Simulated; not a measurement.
Here is a crystal structure:

```cif
data_structure
_symmetry_space_group_name_H-M 'R 3 2 :H'
_symmetry_Int_Tables_number 155
_cell_length_a 5.2940
_cell_length_b 5.2940
_cell_length_c 15.4140
_cell_angle_alpha 90.000
_cell_angle_beta 90.000
_cell_angle_gamma 120.000
_cell_volume 374.13
loop_
_atom_site_label
_atom_site_type_symbol
_atom_site_symmetry_multiplicity
_atom_site_Wyckoff_symbol
_atom_site_fract_x
_atom_site_fract_y
_atom_site_fract_z
_atom_site_occupancy
Mg1 Mg 9 e 0.66482 0.99815 0.16667 1
Mg2 Mg 3 a 0.00000 0.00000 0.00000 1
Ti1 Ti 6 c 0.00000 0.00000 0.33242 1
```

**Before looking at a picture, describe the arrangement of atoms.**

Formula: Mg$_{2}$Ti. It belongs to space group R32 (No. 155) and has a rhombohedral (trigonal R) lattice. Counting shared atoms by their share gives 12 Mg, 6 Ti, or 18 atoms. Each Ti has nine Mg and three Ti in an anticuboctahedral arrangement (3.06 to 3.12 Å to Mg, 3.06 Å to Ti). Mg takes two kinds of site: 9e with eight Mg and four Ti in an anticuboctahedral arrangement (3.04 to 3.12 Å to Mg, 3.11 to 3.12 Å to Ti); 3a with six Mg and six Ti in an anticuboctahedral arrangement (3.12 Å to Mg, 3.06 Å to Ti). The bonds build a three-dimensional framework.

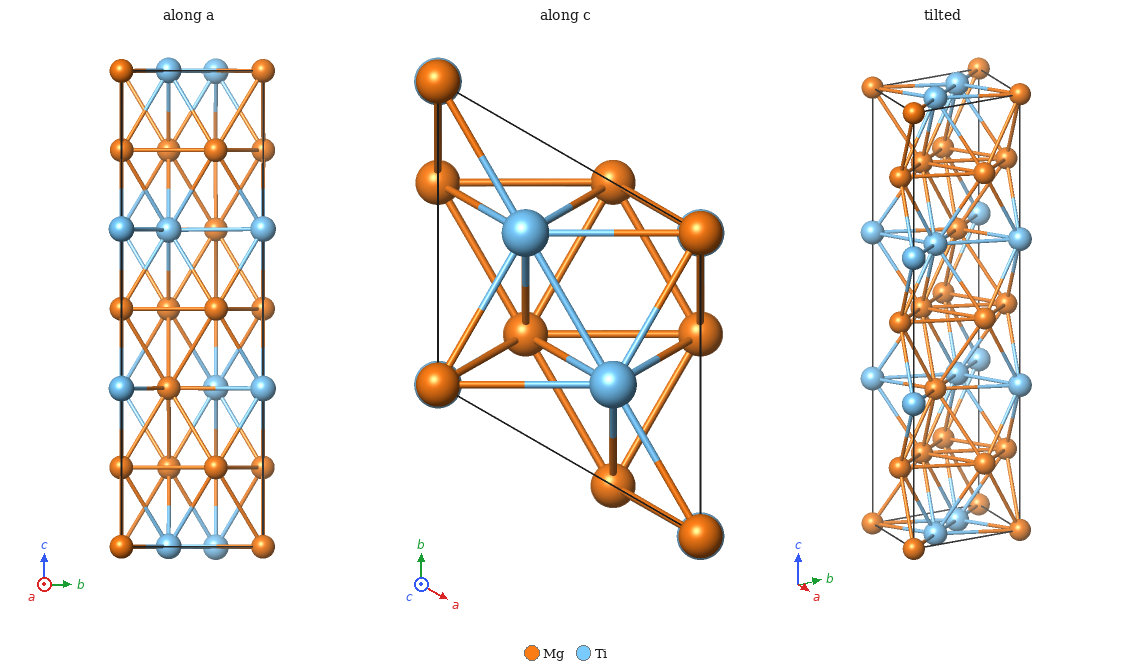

Structure drawing (ball-and-stick), viewed along the a axis, along the c axis and slightly off an axis. The conventional unit cell is drawn as a box. Colours: magnesium orange, titanium blue.

It goes back to a structure listed in the Materials Project. Earlier steps of the study may have refined or changed the cell and positions. It was the input of a calculation with the program.

The PBE single point behind this (6 atoms in its input) took 4.4 min on one thread of Arm Neoverse V2, with a peak memory of 1.3 GiB. The command was `dft run input.yaml --threads 1 --pin off --max-ram 2560MiB --backend cpu --events-out ev --progress --plain --runs-dir out`. The host was shared, so the time is rough. The program was a development build.
